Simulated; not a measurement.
# interstitial C in SiO2: molecular dynamics

Aim: see whether the interstitial stays in its void or moves on. The start is relaxed first. Runs: 190 steps of 1 fs under a Langevin thermostat at 1500 K; 20 steps of 15 fs under a Langevin thermostat at 2100 K. The host cell (P4_12_12) has 24 atoms; the extra atom is the last.

All numbers below are computed with an electronic-structure code (DFT PBE, plane waves, PAW, scalar-relativistic, collinear spin).

## 1. The starting structure

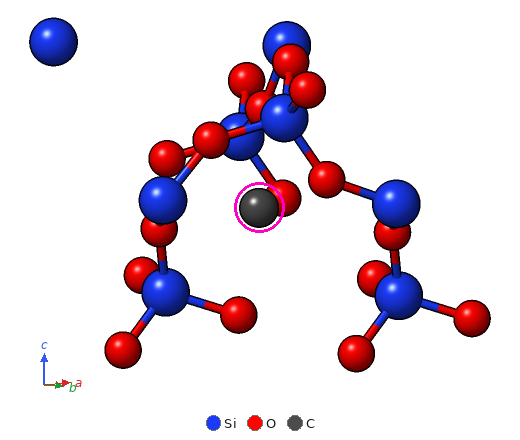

The starting structure, seen from a free direction (silicon blue, oxygen red, carbon dark grey). Each atom of the cell is drawn once, at one copy chosen for all pictures, so bonds across the cell's faces may be missing. Ringed: C25.

Its coordinates follow in the input file.

## 2. Relaxing the start

input.yaml

```yaml
accuracy: low
crystal:
  lattice:
    - [-4.9501, -4.9501, 0.0]
    - [4.9501, -4.9501, 0.0]
    - [0.0, 0.0, 6.876]
  atoms:
    - { symbol: Si, position: [0.1973, 0.5, 0.0] }
    - { symbol: Si, position: [0.0, 0.1973, 0.25] }
    - { symbol: Si, position: [0.8027, 0.5, 0.5] }
    - { symbol: Si, position: [0.0, 0.8027, 0.75] }
    - { symbol: O, position: [0.3263, 0.5651, 0.1817] }
    - { symbol: O, position: [0.9349, 0.3263, 0.4317] }
    - { symbol: O, position: [0.6737, 0.4349, 0.6817] }
    - { symbol: O, position: [0.0651, 0.6737, 0.9317] }
    - { symbol: O, position: [0.9349, 0.6737, 0.5683] }
    - { symbol: O, position: [0.6737, 0.5651, 0.3183] }
    - { symbol: O, position: [0.0651, 0.3263, 0.0683] }
    - { symbol: O, position: [0.3263, 0.4349, 0.8183] }
    - { symbol: Si, position: [0.6973, 0.0, 0.0] }
    - { symbol: Si, position: [0.5, 0.6973, 0.25] }
    - { symbol: Si, position: [0.3027, 0.0, 0.5] }
    - { symbol: Si, position: [0.5, 0.3027, 0.75] }
    - { symbol: O, position: [0.8263, 0.0651, 0.1817] }
    - { symbol: O, position: [0.4349, 0.8263, 0.4317] }
    - { symbol: O, position: [0.1737, 0.9349, 0.6817] }
    - { symbol: O, position: [0.5651, 0.1737, 0.9317] }
    - { symbol: O, position: [0.4349, 0.1737, 0.5683] }
    - { symbol: O, position: [0.1737, 0.0651, 0.3183] }
    - { symbol: O, position: [0.5651, 0.8263, 0.0683] }
    - { symbol: O, position: [0.8263, 0.9349, 0.8183] }
    - { symbol: C, position: [0.2451124, 0.9374342, 0.0044598], spin: 1.0 }
magnetization:
  spin_polarized: true
basis:
  ecutwfc: 420.0
kpoints:
  mp_grid: { grid: [1, 1, 1] }
hamiltonian:
  xc: pbe
  pseudopotentials: { kind: paw, paw: { folder: soft_1 } }
scf:
  occupations: { method: fermi_dirac, width: 0.05 }
  lower_state_search: "off"
relax:
  f_tol: 0.08
  max_steps: 25
  adjacent_minimum: "off"
```

On the command line:

```
$ dft run input.yaml --threads 1 --pin off --max-ram 3072MiB --backend cpu --events-out ev --progress --plain --runs-dir out
```

The log of the run, shortened:

```text
Warning: RAYON_NUM_THREADS=1 ignored (pool sized by the plan → 1); use --threads N
[...]
Pseudopotentials: kind: paw
Pseudopotential: Si, paw, valence charge 4, recommended cutoff 420 eV (normal), <dir>
Pseudopotential: O, paw, valence charge 6, recommended cutoff 420 eV (normal), <dir>
Pseudopotential: C, paw, valence charge 4, recommended cutoff 420 eV (normal), <dir>
Functional definition: PBE
[...]
Crystal: 25 atoms, lattice volume = 336.972 Å³
Basis set: ecut = 420 eV, 6579 PW (Γ), exchange–correlation on 96×96×96 points (8 copies of the dense FFT grid, shifted against one another)
Bands: 92, of which v1, the nominal top of the filled ones, is band 66 counted from 1 (65 counted from 0)
Symmetry: 1 space group operations
[...]
spin-set hold released at iteration 9 (site moments contracting): the magnetisation degrees of freedom join the quasi-Newton model from the next iteration; the mixer history was flushed
[...]
relax step   1: F+E_penalty+E_count = -14434.60433981 eV  Δ(F+E_penalty+E_count) = +0.000e0 eV  max|allowed force component| = 1.321e0 eV/Å  Δτ_max = 0.0000 Å  (12 SCF iters, dr2 threshold 1.00e-4 eV, accepted)
[...]
relax step   3: F+E_penalty+E_count = -14435.35141847 eV  Δ(F+E_penalty+E_count) = -3.464e-1 eV  max|allowed force component| = 6.584e-1 eV/Å  Δτ_max = 0.1938 Å  (7 SCF iters, dr2 threshold 4.85e-5 eV, accepted)
[...]
relax step   4: F+E_penalty+E_count = -14435.52652855 eV  Δ(F+E_penalty+E_count) = -1.751e-1 eV  max|allowed force component| = 4.295e-1 eV/Å  Δτ_max = 0.1048 Å  (6 SCF iters, dr2 threshold 1.00e-4 eV, accepted)
```

## 3. The output, continued: start relaxed

The log, continued:

```text
preconditioner: auto → Resta (q_TF=auto, 2.334 Å⁻¹)  ε∞=3.0  [insulator: Δε(μ)=1.847 eV  Ē_g=16.321 eV  σ=0.050 eV  W_gap=1.00  n_scr=80 (ndim 8)  ℏωp=23.2 eV  f_vac=0.168  D(μ)=0.00/eV (n_scr^D=0)  ε∞_Penn≈3.0]
spin=Collinear: Resta preconditioning applied to the charge; magnetization (m = ρ↑ − ρ↓) channel mixes plain (no charge-response kernel on spin).
relax step   5: F+E_penalty+E_count = -14435.61255822 eV  Δ(F+E_penalty+E_count) = -8.603e-2 eV  max|allowed force component| = 4.887e-1 eV/Å  Δτ_max = 0.1912 Å  (7 SCF iters, dr2 threshold 7.85e-5 eV, accepted)
preconditioner: auto → Resta (q_TF=auto, 2.334 Å⁻¹)  ε∞=3.0  [insulator: Δε(μ)=1.612 eV  Ē_g=16.429 eV  σ=0.050 eV  W_gap=1.00  n_scr=80 (ndim 8)  ℏωp=23.2 eV  f_vac=0.169  D(μ)=0.00/eV (n_scr^D=0)  ε∞_Penn≈3.0]
spin=Collinear: Resta preconditioning applied to the charge; magnetization (m = ρ↑ − ρ↓) channel mixes plain (no charge-response kernel on spin).
relax step   6: F+E_penalty+E_count = -14435.66066780 eV  Δ(F+E_penalty+E_count) = -4.811e-2 eV  max|allowed force component| = 6.127e-1 eV/Å  Δτ_max = 0.1924 Å  (7 SCF iters, dr2 threshold 1.00e-4 eV, accepted)
preconditioner: auto → Resta (q_TF=auto, 2.334 Å⁻¹)  ε∞=3.0  [insulator: Δε(μ)=1.601 eV  Ē_g=16.440 eV  σ=0.050 eV  W_gap=1.00  n_scr=80 (ndim 8)  ℏωp=23.2 eV  f_vac=0.167  D(μ)=0.00/eV (n_scr^D=0)  ε∞_Penn≈3.0]
spin=Collinear: Resta preconditioning applied to the charge; magnetization (m = ρ↑ − ρ↓) channel mixes plain (no charge-response kernel on spin).
relax step   7: F+E_penalty+E_count = -14435.64229537 eV  Δ(F+E_penalty+E_count) = +1.837e-2 eV  max|allowed force component| = 1.124e0 eV/Å  Δτ_max = 0.2000 Å  (7 SCF iters, dr2 threshold 1.00e-4 eV, rejected (line search))
preconditioner: auto → Resta (q_TF=auto, 2.334 Å⁻¹)  ε∞=3.0  [insulator: Δε(μ)=1.556 eV  Ē_g=16.458 eV  σ=0.050 eV  W_gap=1.00  n_scr=80 (ndim 8)  ℏωp=23.2 eV  f_vac=0.170  D(μ)=0.00/eV (n_scr^D=0)  ε∞_Penn≈3.0]
spin=Collinear: Resta preconditioning applied to the charge; magnetization (m = ρ↑ − ρ↓) channel mixes plain (no charge-response kernel on spin).
relax step   8: F+E_penalty+E_count = -14435.72675200 eV  Δ(F+E_penalty+E_count) = -6.608e-2 eV  max|allowed force component| = 1.944e-1 eV/Å  Δτ_max = 0.1000 Å  (9 SCF iters, accepted)
preconditioner: auto → Resta (q_TF=auto, 2.334 Å⁻¹)  ε∞=3.0  [insulator: Δε(μ)=1.719 eV  Ē_g=16.459 eV  σ=0.050 eV  W_gap=1.00  n_scr=80 (ndim 8)  ℏωp=23.2 eV  f_vac=0.168  D(μ)=0.00/eV (n_scr^D=0)  ε∞_Penn≈3.0]
spin=Collinear: Resta preconditioning applied to the charge; magnetization (m = ρ↑ − ρ↓) channel mixes plain (no charge-response kernel on spin).
relax step   9: F+E_penalty+E_count = -14435.75409666 eV  Δ(F+E_penalty+E_count) = -2.734e-2 eV  max|allowed force component| = 1.225e-1 eV/Å  Δτ_max = 0.1000 Å  (9 SCF iters, accepted)
preconditioner: auto → Resta (q_TF=auto, 2.334 Å⁻¹)  ε∞=3.0  [insulator: Δε(μ)=1.774 eV  Ē_g=16.460 eV  σ=0.050 eV  W_gap=1.00  n_scr=80 (ndim 8)  ℏωp=23.2 eV  f_vac=0.168  D(μ)=0.00/eV (n_scr^D=0)  ε∞_Penn≈3.0]
spin=Collinear: Resta preconditioning applied to the charge; magnetization (m = ρ↑ − ρ↓) channel mixes plain (no charge-response kernel on spin).
relax step  10: F+E_penalty+E_count = -14435.76008829 eV  Δ(F+E_penalty+E_count) = -5.992e-3 eV  max|allowed force component| = 1.115e-1 eV/Å  Δτ_max = 0.0590 Å  (8 SCF iters, accepted)
preconditioner: auto → Resta (q_TF=auto, 2.334 Å⁻¹)  ε∞=3.0  [insulator: Δε(μ)=1.756 eV  Ē_g=16.466 eV  σ=0.050 eV  W_gap=1.00  n_scr=80 (ndim 8)  ℏωp=23.2 eV  f_vac=0.169  D(μ)=0.00/eV (n_scr^D=0)  ε∞_Penn≈3.0]
spin=Collinear: Resta preconditioning applied to the charge; magnetization (m = ρ↑ − ρ↓) channel mixes plain (no charge-response kernel on spin).
relax step  11: F+E_penalty+E_count = -14435.76075757 eV  Δ(F+E_penalty+E_count) = -6.693e-4 eV  max|allowed force component| = 1.029e-1 eV/Å  Δτ_max = 0.0810 Å  (8 SCF iters, accepted)
preconditioner: auto → Resta (q_TF=auto, 2.334 Å⁻¹)  ε∞=3.0  [insulator: Δε(μ)=1.739 eV  Ē_g=16.464 eV  σ=0.050 eV  W_gap=1.00  n_scr=80 (ndim 8)  ℏωp=23.2 eV  f_vac=0.169  D(μ)=0.00/eV (n_scr^D=0)  ε∞_Penn≈3.0]
spin=Collinear: Resta preconditioning applied to the charge; magnetization (m = ρ↑ − ρ↓) channel mixes plain (no charge-response kernel on spin).
relax step  12: F+E_penalty+E_count = -14435.76346170 eV  Δ(F+E_penalty+E_count) = -2.704e-3 eV  max|allowed force component| = 5.713e-2 eV/Å  Δτ_max = 0.0358 Å  (6 SCF iters, dr2 threshold 8.77e-6 eV, accepted)
preconditioner: auto → Resta (q_TF=auto, 2.334 Å⁻¹)  ε∞=3.0  [insulator: Δε(μ)=1.750 eV  Ē_g=16.463 eV  σ=0.050 eV  W_gap=1.00  n_scr=80 (ndim 8)  ℏωp=23.2 eV  f_vac=0.169  D(μ)=0.00/eV (n_scr^D=0)  ε∞_Penn≈3.0]
spin=Collinear: Resta preconditioning applied to the charge; magnetization (m = ρ↑ − ρ↓) channel mixes plain (no charge-response kernel on spin).
relax step  13: F+E_penalty+E_count = -14435.76346184 eV  Δ(F+E_penalty+E_count) = -1.470e-7 eV  max|allowed force component| = 5.717e-2 eV/Å  Δτ_max = 0.0000 Å  (4 SCF iters, accepted)
Magnetization: 2.0000 μB (67.0000 up, 65.0000 down)
Absolute magnetization: 2.0478 μB (∫|ρ↑−ρ↓|, with the PAW one-centre terms)
Spin contamination: 0.0079 ħ² per cell (⟨S²⟩ above its minimum at these occupations)
Per-site moments (μB) at R_I (Å): [(0.00044521234369439646, 0.6652763344413148), (0.002226450173098251, 0.6612804470200389), (0.00011528744970464923, 0.6682707562095009), (0.00016133445244706477, 0.6648536496841864), (0.014231541220093175, 0.6682011458275253), (0.000740142883310073, 0.6681823391717211), (1.6593022699118886e-5, 0.6697624258317144), (0.008500546181561748, 0.6648536496841864), (9.989878966189067e-5, 0.6715681685415912), (-0.0001460468899191441, 0.6682707562095009), (0.014100456400317329, 0.6612804470200389), (0.0006203082077549078, 0.6681947041953689), (0.0002175671347784084, 0.6689416804030017), (0.00016661752816260733, 0.6691357907766367), (0.0034956339543172088, 0.661919583082478), (3.053268515885158e-5, 0.6673622377030007), (0.0076349184299981925, 0.665572389654719), (0.01496333083487869, 0.6619517742963845), (-0.00031852002376663984, 0.661919583082478), (0.007705605051822488, 0.6673622377030007), (0.0009656591196493242, 0.6639221468577854), (0.03526474537331456, 0.6772617681795848), (0.015841921162939636, 0.6691591051001188), (0.005105437960666268, 0.6679283631050036), (0.8044119850437471, 0.6772617681795848)]
Free energy (F): -14435.763462 eV
Harris-Foulkes:  -14435.763462 eV  (|F-HF|=3.26e-10)
Internal energy: -14435.763462 eV  (E = F + TS)
E sigma→0 (E₀):  -14435.763462 eV
Entropy (-TS):   -0.000000 eV (-0.000 meV/atom)
Fermi energy:    6.192701 eV
--- Per-component energies (eV) ---
  E_band       = -649.692283
  E_kinetic    = 3184.820350
  E_local      = -8537.362100  (includes V_loc(G=0)·N_el)
  E_nonlocal   = 1039.129880
  E_hartree    = 3155.680699
  E_xc         = -1651.529653
  E_vxc        = -1911.556008  (∫ρ·V_xc dr)
  E_paw        = -6813.464608  (= ΣΔE_a)
  E_vpaw       = -736.097657  (= ΣTr[D̂ρ^β])
  E_aug_tail   = 0.013276  (compensation charges beyond the density's cutoff)
[...]
  E_ewald      = -4813.051307
  E_smearing   = -0.000000  (= −TS)
  E_closure    = -0.000000  (closes the sum)
  Σ components = -14435.763462   (vs F -14435.763462, Δ=0.00e0)
--- Forces (eV/Å), atoms counted from 1 ---
  atom   1  Si     0.02726007     0.02225062    -0.00665398
  atom   2  Si     0.01805304     0.00486511     0.01183443
  atom   3  Si     0.00701682     0.00222830    -0.00451621
  atom   4  Si     0.00007028     0.01327202    -0.01338155
  atom   5  O     -0.02012960    -0.02463204     0.01615670
  atom   6  O     -0.00401610    -0.01161257    -0.00821340
  atom   7  O     -0.01106585    -0.00063243    -0.00113147
  atom   8  O     -0.00160105    -0.02030140     0.00917698
  atom   9  O     -0.00247430     0.00643015     0.00910986
  atom  10  O     -0.00486925    -0.00085412     0.00564848
  atom  11  O     -0.01259374    -0.00169354    -0.01674028
  atom  12  O      0.01175304     0.01164366    -0.01289490
  atom  13  Si     0.00226242    -0.02079114    -0.00937064
  atom  14  Si     0.00681290     0.00337737    -0.01421417
  atom  15  Si     0.05717328     0.01355701    -0.01032754
  atom  16  Si    -0.01268708    -0.01788612     0.01797822
  atom  17  O      0.00809964     0.00250552    -0.00248017
  atom  18  O     -0.02540419     0.01414869     0.00064913
  atom  19  O     -0.00356089    -0.00335064     0.00320902
  atom  20  O      0.00846957     0.02055293    -0.00049090
  atom  21  O      0.00560732    -0.00712357    -0.01050869
  atom  22  O     -0.03661904    -0.01276820     0.02685391
  atom  23  O     -0.00358362     0.01710331     0.01135395
  atom  24  O      0.00188735    -0.00682428     0.00108077
  atom  25  C     -0.01586681    -0.00346448    -0.00213078
  max |Σ_I F_I| component: 5.80e-6 eV/Å
--- Relaxed structure (13 steps of the walk, 12 accepted, 0 SCFs on fresh bases) ---
  F+E_penalty+E_count = -14435.76346184 eV   max|allowed force component| = 5.717e-2 eV/Å
  atoms:
    - { symbol: Si, position: [0.1859620682646864, 0.4922867653007237, -0.008795053323305047] }
    - { symbol: Si, position: [-0.01477429888110017, 0.20057992781819806, 0.25828801532173046] }
    - { symbol: Si, position: [0.7992912531849685, 0.5080691953364203, 0.49884301862190594] }
    - { symbol: Si, position: [0.0026615569660580762, 0.8087932223558397, 0.7451344468228908] }
    - { symbol: O, position: [0.326524845702459, 0.5544109546632633, 0.16732972446259445] }
    - { symbol: O, position: [0.9404979494882039, 0.32650780728985407, 0.4506058572618158] }
    - { symbol: O, position: [0.6672937022827956, 0.45392937628908636, 0.6855719330962853] }
    - { symbol: O, position: [0.04151689648339174, 0.6557270200274807, 0.9157077869516796] }
    - { symbol: O, position: [0.9257637498343618, 0.6961231274650328, 0.5519908760937136] }
    - { symbol: O, position: [0.6726353946018344, 0.5475449085720405, 0.3057921304227928] }
    - { symbol: O, position: [0.044281922509046945, 0.3287396710599491, 0.07466786093382594] }
    - { symbol: O, position: [0.30873388769356336, 0.41961210826591566, 0.8052571217319878] }
    - { symbol: Si, position: [0.704205264214143, 0.0018496036669330418, -0.002252441844852364] }
    - { symbol: Si, position: [0.5041876725892318, 0.6907574140488075, 0.22789790459210862] }
    - { symbol: Si, position: [0.32172815539389776, -0.008102655391327318, 0.5016667998329137] }
    - { symbol: Si, position: [0.5011698116115757, 0.30411072568520897, 0.7479300642205308] }
    - { symbol: O, position: [0.8091005132083262, 0.06292424873324076, 0.20110980605286424] }
    - { symbol: O, position: [0.45192879638415784, 0.8225982442415407, 0.4168977425276983] }
    - { symbol: O, position: [0.1944410146561903, 0.9265578563521037, 0.6839916780740194] }
    - { symbol: O, position: [0.5689540378972963, 0.1789407690206499, 0.933290126865772] }
    - { symbol: O, position: [0.45401812590625035, 0.17152695668063156, 0.5582860051374903] }
    - { symbol: O, position: [0.17079342521551846, 0.0576380477912683, 0.3210627668733006] }
    - { symbol: O, position: [0.5920446084033475, 0.8037279308525147, 0.041716906376206224] }
    - { symbol: O, position: [0.8458109930809153, 0.9644272234275558, 0.8147536803929667] }
    - { symbol: C, position: [0.22634105330887871, 0.9681537504470672, 0.10771504250106424] }
```

It took 63 s on 1 thread of Arm Neoverse V2, shared host; peak memory 0.46 GiB.

Step by step:

```csv
step,energy from step 1 (eV/cell),largest force component (eV/Å)
1,0.0000,1.3210
2,-0.4006,0.8808
3,-0.7471,0.6584
4,-0.9222,0.4295
5,-1.0082,0.4887
6,-1.0563,0.6127
7x,-1.0380,1.1235
8,-1.1224,0.1944
9,-1.1498,0.1225
10,-1.1557,0.1115
11,-1.1564,0.1029
12,-1.1591,0.0571
13,-1.1591,0.0572
```

Step 1 is the start. Step 13 solves the same geometry again. 1 step was tried and not accepted (7; marked x where the table lists them).

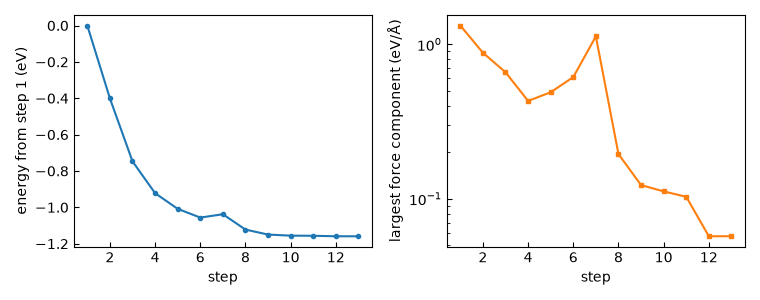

How energy and force went from step to step.

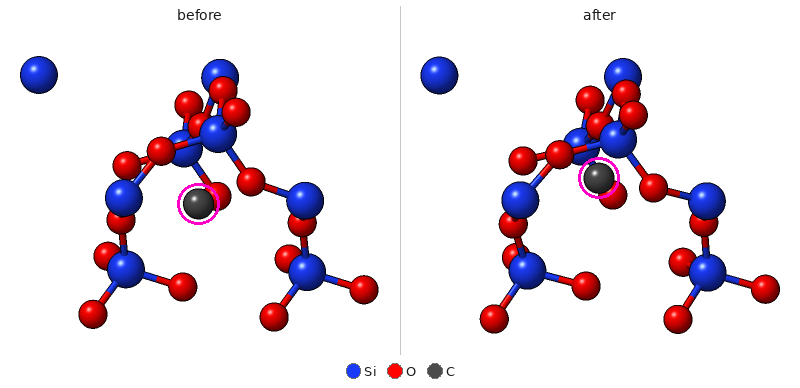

Before and after, at one scale. Each atom of the cell is drawn once, at one copy chosen for all pictures, so bonds across the cell's faces may be missing.

Largest move: C25, 0.75 Å.

## 4. Run 1

190 steps of 1 fs under a Langevin thermostat at 1500 K, from the relaxed start.

input.yaml

```yaml
accuracy: low
crystal:
  lattice:
    - [-4.9501, -4.9501, 0.0]
    - [4.9501, -4.9501, 0.0]
    - [0.0, 0.0, 6.876]
  atoms:
    - { symbol: Si, position: [0.18596207, 0.49228677, -0.00879505] }
    - { symbol: Si, position: [-0.0147743, 0.20057993, 0.25828802] }
    - { symbol: Si, position: [0.79929125, 0.5080692, 0.49884302] }
    - { symbol: Si, position: [0.00266156, 0.80879322, 0.74513445] }
    - { symbol: O, position: [0.32652485, 0.55441095, 0.16732972] }
    - { symbol: O, position: [0.94049795, 0.32650781, 0.45060586] }
    - { symbol: O, position: [0.6672937, 0.45392938, 0.68557193] }
    - { symbol: O, position: [0.0415169, 0.65572702, 0.91570779] }
    - { symbol: O, position: [0.92576375, 0.69612313, 0.55199088] }
    - { symbol: O, position: [0.67263539, 0.54754491, 0.30579213] }
    - { symbol: O, position: [0.04428192, 0.32873967, 0.07466786] }
    - { symbol: O, position: [0.30873389, 0.41961211, 0.80525712] }
    - { symbol: Si, position: [0.70420526, 0.0018496, -0.00225244] }
    - { symbol: Si, position: [0.50418767, 0.69075741, 0.2278979] }
    - { symbol: Si, position: [0.32172816, -0.00810266, 0.5016668] }
    - { symbol: Si, position: [0.50116981, 0.30411073, 0.74793006] }
    - { symbol: O, position: [0.80910051, 0.06292425, 0.20110981] }
    - { symbol: O, position: [0.4519288, 0.82259824, 0.41689774] }
    - { symbol: O, position: [0.19444101, 0.92655786, 0.68399168] }
    - { symbol: O, position: [0.56895404, 0.17894077, 0.93329013] }
    - { symbol: O, position: [0.45401813, 0.17152696, 0.55828601] }
    - { symbol: O, position: [0.17079343, 0.05763805, 0.32106277] }
    - { symbol: O, position: [0.59204461, 0.80372793, 0.04171691] }
    - { symbol: O, position: [0.84581099, 0.96442722, 0.81475368] }
    - { symbol: C, position: [0.22634105, 0.96815375, 0.10771504], spin: 0.8 }
magnetization:
  spin_polarized: true
basis:
  ecutwfc: 420.0
kpoints:
  mp_grid: { grid: [1, 1, 1] }
hamiltonian:
  xc: pbe
  pseudopotentials: { kind: paw, paw: { folder: soft_1 } }
scf:
  occupations: { method: fermi_dirac, width: 0.002 }
  lower_state_search: "off"
  max_iter: 96
md:
  timestep: 1
  n_steps: 190
  ensemble: nvt_langevin
  temperature: 1500.0
  initial_velocities: maxwell_boltzmann
  seed: 866732
  friction: 0.02
```

On the command line:

```
$ dft run input.yaml --threads 1 --pin off --max-ram 3072MiB --backend cpu --events-out ev --progress --plain --runs-dir out
```

The log of the run, shortened:

```text
Warning: md: disabling space-group detection — thermal motion breaks the input geometry's symmetry, so no spatial operation reduces the k-mesh or symmetrises the density; time reversal is kept, so that k and −k are solved as one point where they differ and the mesh holds both, and exact [...]
Warning: RAYON_NUM_THREADS=1 ignored (pool sized by the plan → 1); use --threads N
[...]
[... 3 set-up lines as earlier in the session ...]
[...]
spin=Collinear: Resta preconditioning applied to the charge; magnetization (m = ρ↑ − ρ↓) channel mixes plain (no charge-response kernel on spin).
[...]
spin-set hold released at iteration 8 (site moments contracting): the magnetisation degrees of freedom join the quasi-Newton model from the next iteration; the mixer history was flushed
[...]
md step     0: t =     0.00 fs  T =  1440.0 K  F+E_penalty+E_count = -14435.76346183 eV  E_kin = 4.653360 eV  (13 SCF iters)
[...]
md step     1: t =     1.00 fs  T =  1459.6 K  F+E_penalty+E_count = -14435.70589704 eV  E_kin = 4.716638 eV  (8 SCF iters)
[...]
md step     2: t =     2.00 fs  T =  1419.1 K  F+E_penalty+E_count = -14435.54569685 eV  E_kin = 4.585934 eV  (8 SCF iters)
```

## 5. The log goes on: dynamics from the start

Output, continued, shortened:

```text
[... from here on, the SCF cycles and remarks between the steps are left out ...]
md step     3: t =     3.00 fs  T =  1479.4 K  F+E_penalty+E_count = -14435.29447107 eV  E_kin = 4.780822 eV  (8 SCF iters)
[...]
md step    21: t =    21.00 fs  T =   768.3 K  F+E_penalty+E_count = -14432.21966988 eV  E_kin = 2.482646 eV  (7 SCF iters)
[...]
  atom   3  Si    -2.33262472    -4.45417726     7.36125064
  atom   4  Si    -1.53793973     1.02541122    -0.78165776
  atom   5  O     -0.54346772    -2.41596920     2.07882892
  atom   6  O      3.91789956     0.70024700     0.53579334
  atom   7  O     -0.77332319    -3.34843463    -2.03921547
  atom   8  O      1.60678458     0.40560538     0.63875061
[...]
--- MD trajectory: 190 steps, t = 0.0 → 190.0 fs ---
  final state: T = 1280.7 K   F+E_penalty+E_count = -14431.20378349 eV   E_kin = 4.138443 eV
```

Run time: 16 min. Hardware: 1 thread of Arm Neoverse V2, shared host; peak memory 0.53 GiB.

(Part 1 of 3 ends here.)
